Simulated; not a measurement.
**LaRhSi3 (LaSi3Rh-type): from the first guess to the electronic structure**

What volume does LaRhSi3 (LaSi3Rh-type) take, and is it a metal or an insulator at this level? The pressure is brought towards zero step by step, and the electronic structure follows.

Method: DFT r²SCAN, scalar-relativistic, plane waves, PAW (the target; the first runs use scalar-relativistic PBE).

1 further run of the same task is left out (it didn't finish). Runs told in other sessions of the task aren't counted.

**Experimental background.**

LaRhSi₃: measured structural, superconducting and electronic properties

These values refer to the non-centrosymmetric tetragonal phase of LaRhSi₃, space group I4mm, with the BaNiSn₃ structure. Rietveld refinement of X-ray data from a powdered, arc-melted and annealed sample gave a = 4.2694 ± 0.0003 Å and c = 9.8357 ± 0.0010 Å at room temperature [1]. Thermal expansion and zero-point motion make this cell larger than a static one, by roughly a few tenths of a percent in length.

Polycrystalline material made in the same way becomes superconducting at 2.16 ± 0.08 K in zero field, as seen in magnetic susceptibility, resistivity and specific heat [1]. The normal-state specific heat gives an electronic coefficient of 6.04 mJ/(mol K²) per formula unit [1]. The T³ term, fitted between 2.25 and 7 K, corresponds to a Debye temperature of 357 K, counting all atoms in the formula unit [1].

De Haas–van Alphen work on single crystals, quoted from earlier studies, found effective masses up to 1.6 mₑ [1].

The least direct value is the electron-phonon coupling, λ ≈ 0.5, obtained from the transition and Debye temperatures by McMillan's formula with an assumed μ* = 0.13; the source concludes that coupling is weak [1]. A λ of this size would raise the electronic coefficient about 1.5-fold above the bare band value.

Sources

[1] "Specific heat and $\mu$SR study on the noncentrosymmetric superconductor LaRhSi3" (2011, arXiv:1108.0193)

Compared below:

From “Specific heat and \muSR study on the noncentrosymmetric superconductor LaRhSi3”, 2011, arxiv:1108.0193, for a powder of LaRhSi3 at 300 K: lattice constant a 4.2694 ± 0.0003 Å; lattice constant c 9.8357 ± 0.001 Å.

How close the calculation comes is told below.

## Step 1: The system as given

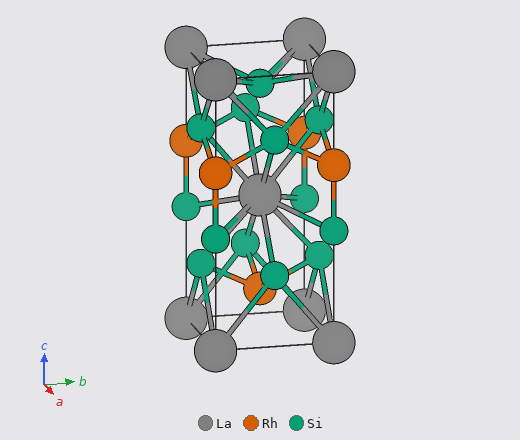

Start, viewed slightly off an axis; lanthanum grey, rhodium orange, silicon teal. Atoms on the faces are drawn again on the opposite ones. The cell drawn here is the conventional one.

As a file:

```
CELL_PARAMETERS angstrom
-2.13487 2.13487 4.93463
2.13487 -2.13487 4.93463
2.13487 2.13487 -4.93463
ATOMIC_POSITIONS crystal
La 0.99950 0.99950 0.00000
Rh 0.65453 0.65453 0.00000
Si 0.41193 0.41193 0.00000
Si 0.26202 0.76202 0.50000
Si 0.76202 0.26202 0.50000
```

## Step 2: Full relaxation (PBE, 6×6×6 mesh)

File input.yaml:

```yaml
crystal:
  lattice:
    - [-2.13486789, 2.13486789, 4.93463177]
    - [2.13486789, -2.13486789, 4.93463177]
    - [2.13486789, 2.13486789, -4.93463177]
  atoms:
    - { symbol: La, position: [0.99949889, 0.99949889, 0.0] }
    - { symbol: Rh, position: [0.65453058, 0.65453058, 0.0] }
    - { symbol: Si, position: [0.41193168, 0.41193168, 0.0] }
    - { symbol: Si, position: [0.26201892, 0.76201892, 0.5] }
    - { symbol: Si, position: [0.76201892, 0.26201892, 0.5] }
basis:
  ecutwfc: 420
  ecutrho_ratio: 4
kpoints:
  mp_grid: { grid: [6, 6, 6] }
hamiltonian:
  xc: pbe
scf:
  occupations: { method: gaussian, width: 0.05 }
output:
  forces: true
  stress: true
  eigenvalues: true
relax:
  f_tol: 0.03
  max_steps: 60
  cell: { stress_tol: 0.3 }
```

The run is started by

```bash
$ dft run input.yaml --threads 4 --pin off --max-ram 7168MiB --backend cpu --events-out ev --progress --plain --runs-dir out
```

Log, shortened:

```text
Warning: RAYON_NUM_THREADS=4 ignored (pool sized by the plan → 4); use --threads N
[...]
Pseudopotentials: kind: paw
Pseudopotential: La, paw, valence charge 11, recommended cutoff 420 eV (normal), La.paw
Pseudopotential: Rh, paw, valence charge 17, recommended cutoff 420 eV (normal), Rh.paw
Pseudopotential: Si, paw, valence charge 4, recommended cutoff 420 eV (normal), Si.paw
Functional definition: PBE
[...]
Crystal: 5 atoms, lattice volume = 89.962 Å³
Basis set: ecut = 420 eV, 1753 PW (Γ), exchange–correlation on 80×80×80 points (8 copies of the dense FFT grid, shifted against one another)
Bands: 25, of which v1, the nominal top of the filled ones, is band 20 counted from 1 (19 counted from 0)
Symmetry: 8 space group operations
Space group: I4mm (ITA 107), of the structure as read, at distance tolerance 4.5e-5 Å
k-points: 30 of 216 (time reversal used)
[...]
SCF iter   1: F=—  HF=-14564.599485 eV  |F-HF|=—  |Δ(HF+E_count)|=         —  Δρ=3.80e-3  dr2=1.39e-2  ethr=1.77e-3  ⟨swp⟩=5.9  Hψ=3476  notcnv=0
[...]
relax step   1: F+E_penalty+E_count = -14564.59864508 eV  Δ(F+E_penalty+E_count) = +0.000e0 eV  max|allowed force component| = 1.102e-1 eV/Å  Δτ_max = 0.0000 Å  P = +0.996 GPa  Ω = 89.962 Å³  (7 SCF iters, dr2 threshold 1.00e-7 eV, accepted)
[...]
Free energy (F): -14564.601215 eV
[...]
E sigma→0 (E₀):  -14564.600110 eV
Entropy (-TS):   -0.002209 eV (-0.442 meV/atom)
Fermi energy:    12.867858 eV
[...]
--- Forces (eV/Å), atoms counted from 1 ---
  atom   1  La     0.00000000    -0.00000000     0.00845770
  atom   2  Rh     0.00000000     0.00000000    -0.02022590
  atom   3  Si    -0.00000000    -0.00000000     0.02116344
  atom   4  Si    -0.00000000    -0.00000000    -0.00470186
  atom   5  Si     0.00000000    -0.00000000    -0.00470186
[...]
--- Stress (GPa, compression-positive) ---
       -0.022301      -0.000000      -0.000000
       -0.000000      -0.022301       0.000000
       -0.000000       0.000000      -0.043317
  P = ⅓ Tr σ = -0.0293 GPa (-0.293 kbar)
--- Band table (eV; the first three rows and the last of 30) ---
[... band rows left out ...]
[...]
--- Relaxed structure (3 steps of the walk, 3 accepted, 1 SCFs on fresh bases) ---
  F+E_penalty+E_count = -14564.60121489 eV   max|allowed force component| = 2.117e-2 eV/Å   (the final SCF, on the basis selected at the relaxed cell)
  cell:  # Å, volume = 90.7144 Å³
    - [-2.1408098218257545, 2.1408098218257545, 4.948347649105987]
    - [2.1408098218257545, -2.1408098218257545, 4.948347649105987]
    - [2.1408098218257545, 2.1408098218257545, -4.948347649105987]
  atoms:
    - { symbol: La, position: [0.9993665251337843, 0.9993665251337843, -1.3259222509589064e-33] }
    - { symbol: Rh, position: [0.6543157343204609, 0.6543157343204609, -7.133345106130852e-34] }
    - { symbol: Si, position: [0.4124229266667539, 0.4124229266667539, -1.4784276153847197e-33] }
    - { symbol: Si, position: [0.26194690193950054, 0.7619469019395007, 0.5000000000000001] }
    - { symbol: Si, position: [0.7619469019395007, 0.26194690193950054, 0.5000000000000001] }
```

Wall time 11 s (4 threads of Arm Neoverse V2, shared host); peak memory 0.45 GiB.

Step by step:

```
step  energy from step 1 (meV/atom)  largest force component (eV/Å)  pressure (GPa)  volume (Å³/atom)
   1                            0.0                           0.110            1.00            17.992
   2                           -0.4                           0.038           -0.19            18.164
   3                           -0.5                           0.021           -0.03            18.143
   4                           -0.5                           0.021           -0.03            18.143
```

Step 1 is the start. Step 4 repeats the geometry before it on a plane-wave basis chosen anew for the final cell, which leaves the energy as it was. The run keeps the 8 symmetry operations that it found, so it can't reach a distortion that breaks them.

Result: volume 18.143 Å³/atom, pressure -0.03 GPa, a metal on this mesh.

## Step 3: First run at r²SCAN

File input.yaml:

```yaml
crystal:
  lattice:
    - [-2.1408098218, 2.1408098218, 4.9483476491]
    - [2.1408098218, -2.1408098218, 4.9483476491]
    - [2.1408098218, 2.1408098218, -4.9483476491]
  atoms:
    - { symbol: La, position: [0.9993665251, 0.9993665251, 0.0] }
    - { symbol: Rh, position: [0.6543157343, 0.6543157343, 0.0] }
    - { symbol: Si, position: [0.4124229267, 0.4124229267, 0.0] }
    - { symbol: Si, position: [0.2619469019, 0.7619469019, 0.5] }
    - { symbol: Si, position: [0.7619469019, 0.2619469019, 0.5] }
basis:
  ecutwfc: 500
  ecutrho_ratio: 4
kpoints:
  mp_grid: { grid: [10, 10, 10] }
hamiltonian:
  xc: r2scan
scf:
  occupations: { method: gaussian, width: 0.05 }
output:
  forces: true
  stress: true
  eigenvalues: true
relax:
  f_tol: 0.02
  max_steps: 40
  cell: { stress_tol: 0.2, fix: [volume] }
```

The run is started by

```bash
$ dft run input.yaml --threads 4 --pin off --max-ram 7168MiB --backend cpu --events-out ev --progress --plain --runs-dir out
```

Log, shortened:

```text
Warning: RAYON_NUM_THREADS=4 ignored (pool sized by the plan → 4); use --threads N
[...]
[... 1 set-up line as earlier in the session ...]
Pseudopotential: La, paw, valence charge 11, recommended cutoff 500 eV (meta_gga), La.paw
Pseudopotential: Rh, paw, valence charge 17, recommended cutoff 500 eV (meta_gga), Rh.paw
Pseudopotential: Si, paw, valence charge 4, recommended cutoff 500 eV (meta_gga), Si.paw
Functional definition: r2SCAN
[...]
Crystal: 5 atoms, lattice volume = 90.714 Å³
Basis set: ecut = 500 eV, 2291 PW (Γ), exchange–correlation on 180×180×180 points (64 copies of the dense FFT grid, shifted against one another)
Bands: 25, of which v1, the nominal top of the filled ones, is band 20 counted from 1 (19 counted from 0)
[... 2 set-up lines as earlier in the session ...]
k-points: 102 of 1000 (time reversal used)
[...]
       -0.000000       0.000000      -0.967711
  P = ⅓ Tr σ = -0.9466 GPa (-9.466 kbar)
--- Band table (eV; the first three rows and the last of 102) ---
[... band rows left out ...]
[...]
--- Relaxed structure (3 steps of the walk, 3 accepted, 1 SCFs on fresh bases) ---
  F+E_penalty+E_count = -14601.46860925 eV   max|allowed force component| = 1.532e-2 eV/Å   (the final SCF, on the basis selected at the relaxed cell)
  cell:  # Å, volume = 90.7144 Å³
    - [-2.1425151355814913, 2.1425151355814913, 4.940473607010936]
    - [2.1425151355814913, -2.1425151355814913, 4.940473607010936]
    - [2.1425151355814913, 2.1425151355814913, -4.940473607010936]
  atoms:
    - { symbol: La, position: [0.9998210291933813, 0.9998210291933813, -3.570420689729813e-19] }
    - { symbol: Rh, position: [0.6547790315891346, 0.6547790315891346, -1.5943683619654977e-19] }
    - { symbol: Si, position: [0.4116798352559541, 0.4116798352559541, -5.647697385122804e-19] }
    - { symbol: Si, position: [0.261859546930765, 0.7618595469307652, 0.5000000000000001] }
    - { symbol: Si, position: [0.7618595469307652, 0.261859546930765, 0.5000000000000001] }
```

Wall time 63 s (4 threads of Arm Neoverse V2, shared host); peak memory 0.87 GiB.

How the relaxation went:

```
step  energy from step 1 (meV/atom)  largest force component (eV/Å)  pressure (GPa)  volume (Å³/atom)
   1                            0.0                           0.082           -0.96            18.143
   2                           -0.1                           0.024           -0.93            18.143
   3                           -0.1                           0.015           -0.95            18.143
   4                           -0.1                           0.015           -0.95            18.143
```

Step 1 is the start. Step 4 repeats the geometry before it on a plane-wave basis chosen anew for the final cell, which leaves the energy as it was.

Result: volume 18.143 Å³/atom, pressure -0.95 GPa, a metal on this mesh.

## Step 4: Next volume: 18.028 Å³/atom, shape and atoms relaxed

File input.yaml:

```yaml
crystal:
  lattice:
    - [-2.1379987372, 2.1379987372, 4.9300591429]
    - [2.1379987372, -2.1379987372, 4.9300591429]
    - [2.1379987372, 2.1379987372, -4.9300591429]
  atoms:
    - { symbol: La, position: [0.9998210292, 0.9998210292, 0.0] }
    - { symbol: Rh, position: [0.6547790316, 0.6547790316, 0.0] }
    - { symbol: Si, position: [0.4116798353, 0.4116798353, 0.0] }
    - { symbol: Si, position: [0.2618595469, 0.7618595469, 0.5] }
    - { symbol: Si, position: [0.7618595469, 0.2618595469, 0.5] }
basis:
  ecutwfc: 500
  ecutrho_ratio: 4
kpoints:
  mp_grid: { grid: [10, 10, 10] }
hamiltonian:
  xc: r2scan
scf:
  occupations: { method: gaussian, width: 0.05 }
output:
  forces: true
  stress: true
  eigenvalues: true
relax:
  f_tol: 0.01
  max_steps: 40
  cell: { stress_tol: 0.1, fix: [volume] }
```

The run is started by

```bash
$ dft run input.yaml --threads 4 --pin off --max-ram 7168MiB --backend cpu --events-out ev --progress --plain --runs-dir out
```

Log, shortened:

```text
Warning: RAYON_NUM_THREADS=4 ignored (pool sized by the plan → 4); use --threads N
[...]
[... 5 set-up lines as earlier in the session ...]
[...]
Crystal: 5 atoms, lattice volume = 90.142 Å³
Basis set: ecut = 500 eV, 2273 PW (Γ), exchange–correlation on 180×180×180 points (64 copies of the dense FFT grid, shifted against one another)
Bands: 25, of which v1, the nominal top of the filled ones, is band 20 counted from 1 (19 counted from 0)
[... 2 set-up lines as earlier in the session ...]
k-points: 102 of 1000 (time reversal used)
[...]
       -0.000000      -0.000000      -0.199514
  P = ⅓ Tr σ = -0.1887 GPa (-1.887 kbar)
--- Band table (eV; the first three rows and the last of 102) ---
[... band rows left out ...]
[...]
--- Relaxed structure (2 steps of the walk, 2 accepted, 1 SCFs on fresh bases) ---
  F+E_penalty+E_count = -14601.47068174 eV   max|allowed force component| = 9.279e-3 eV/Å   (the final SCF, on the basis selected at the relaxed cell)
  cell:  # Å, volume = 90.1420 Å³
    - [-2.1375474074790635, 2.1375474074790635, 4.93214126478926]
    - [2.1375474074790635, -2.1375474074790635, 4.93214126478926]
    - [2.1375474074790635, 2.1375474074790635, -4.93214126478926]
  atoms:
    - { symbol: La, position: [0.9997345515801591, 0.9997345515801591, -5.109969582352036e-34] }
    - { symbol: Rh, position: [0.6545997851611314, 0.6545997851611314, -2.489276492170624e-34] }
    - { symbol: Si, position: [0.41156496250505753, 0.41156496250505753, -6.200958018383635e-34] }
    - { symbol: Si, position: [0.26204984532682607, 0.7620498453268261, 0.5] }
    - { symbol: Si, position: [0.7620498453268261, 0.26204984532682607, 0.5] }
```

Run time: 50 s. Hardware: 4 threads of Arm Neoverse V2, shared host; peak memory 0.88 GiB.

Step by step:

```
step  energy from step 1 (meV/atom)  largest force component (eV/Å)  pressure (GPa)  volume (Å³/atom)
   1                            0.0                           0.035           -0.15            18.028
   2                            0.0                           0.009           -0.19            18.028
   3                            0.0                           0.009           -0.19            18.028
```

Step 1 is the start. Step 3 repeats the geometry before it on a plane-wave basis chosen anew for the final cell, which leaves the energy as it was.

In short: volume 18.028 Å³/atom, pressure -0.19 GPa, a metal on this mesh.

## Step 5: Next volume: 18.000 Å³/atom, shape and atoms relaxed

File input.yaml:

```yaml
crystal:
  lattice:
    - [-2.1364440078, 2.1364440078, 4.9295952987]
    - [2.1364440078, -2.1364440078, 4.9295952987]
    - [2.1364440078, 2.1364440078, -4.9295952987]
  atoms:
    - { symbol: La, position: [0.9997345516, 0.9997345516, 0.0] }
    - { symbol: Rh, position: [0.6545997852, 0.6545997852, 0.0] }
    - { symbol: Si, position: [0.4115649625, 0.4115649625, 0.0] }
    - { symbol: Si, position: [0.2620498453, 0.7620498453, 0.5] }
    - { symbol: Si, position: [0.7620498453, 0.2620498453, 0.5] }
basis:
  ecutwfc: 500
  ecutrho_ratio: 4
kpoints:
  mp_grid: { grid: [10, 10, 10] }
hamiltonian:
  xc: r2scan
scf:
  occupations: { method: gaussian, width: 0.05 }
output:
  forces: true
  stress: true
  eigenvalues: true
relax:
  f_tol: 0.01
  max_steps: 40
  cell: { stress_tol: 0.1, fix: [volume] }
```

The run is started by

```bash
$ dft run input.yaml --threads 4 --pin off --max-ram 7168MiB --backend cpu --events-out ev --progress --plain --runs-dir out
```

Log, shortened:

```text
Warning: RAYON_NUM_THREADS=4 ignored (pool sized by the plan → 4); use --threads N
[...]
[... 5 set-up lines as earlier in the session ...]
[...]
Crystal: 5 atoms, lattice volume = 90.002 Å³
Basis set: ecut = 500 eV, 2273 PW (Γ), exchange–correlation on 180×180×180 points (64 copies of the dense FFT grid, shifted against one another)
Bands: 25, of which v1, the nominal top of the filled ones, is band 20 counted from 1 (19 counted from 0)
[... 2 set-up lines as earlier in the session ...]
k-points: 102 of 1000 (time reversal used)
[...]
        0.000000      -0.000000      -0.012499
  P = ⅓ Tr σ = -0.0185 GPa (-0.185 kbar)
--- Band table (eV; the first three rows and the last of 102) ---
[... band rows left out ...]
[...]
--- Relaxed structure (3 steps of the walk, 3 accepted, 1 SCFs on fresh bases) ---
  F+E_penalty+E_count = -14601.47078795 eV   max|allowed force component| = 3.539e-3 eV/Å   (the final SCF, on the basis selected at the relaxed cell)
  cell:  # Å, volume = 90.0024 Å³
    - [-2.136651251880448, 2.136651251880448, 4.928639054766987]
    - [2.136651251880448, -2.136651251880448, 4.928639054766987]
    - [2.136651251880448, 2.136651251880448, -4.928639054766987]
  atoms:
    - { symbol: La, position: [0.9999436176557671, 0.9999436176557671, -9.852065634336168e-34] }
    - { symbol: Rh, position: [0.6544844823487276, 0.6544844823487276, -3.8464426996069046e-34] }
    - { symbol: Si, position: [0.41136307352094464, 0.41136307352094464, -1.250446726876649e-33] }
    - { symbol: Si, position: [0.2621039081872806, 0.7621039081872805, 0.49999999999999994] }
    - { symbol: Si, position: [0.7621039081872805, 0.2621039081872806, 0.49999999999999994] }
```

Run time: 60 s. Hardware: 4 threads of Arm Neoverse V2, shared host; peak memory 0.88 GiB.

Relaxation path:

```
step  energy from step 1 (meV/atom)  largest force component (eV/Å)  pressure (GPa)  volume (Å³/atom)
   1                            0.0                           0.013            0.01            18.000
   2                            0.0                           0.013           -0.01            18.000
   3                            0.0                           0.004           -0.02            18.000
   4                            0.0                           0.004           -0.02            18.000
```

Step 1 is the start. Step 4 repeats the geometry before it on a plane-wave basis chosen anew for the final cell, which leaves the energy as it was. The run keeps the 8 symmetry operations that it found, so it can't reach a distortion that breaks them.

In short: volume 18.000 Å³/atom, pressure -0.02 GPa, a metal on this mesh.

## Step 6: The volume search in one table

```
step   level      mesh       relaxed  volume (Å³/atom)  pressure (GPa)
   2     PBE     6×6×6           all            18.143           -0.03
   3  r²SCAN  10×10×10  shape, atoms            18.143           -0.95
   4  r²SCAN  10×10×10  shape, atoms            18.028           -0.19
   5  r²SCAN  10×10×10  shape, atoms            18.000           -0.02
```

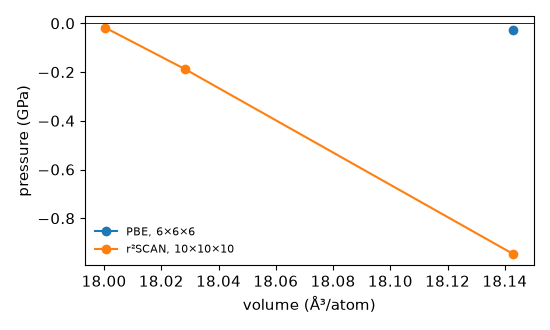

Pressure against volume, run by run.

[end of part 1 of 2]
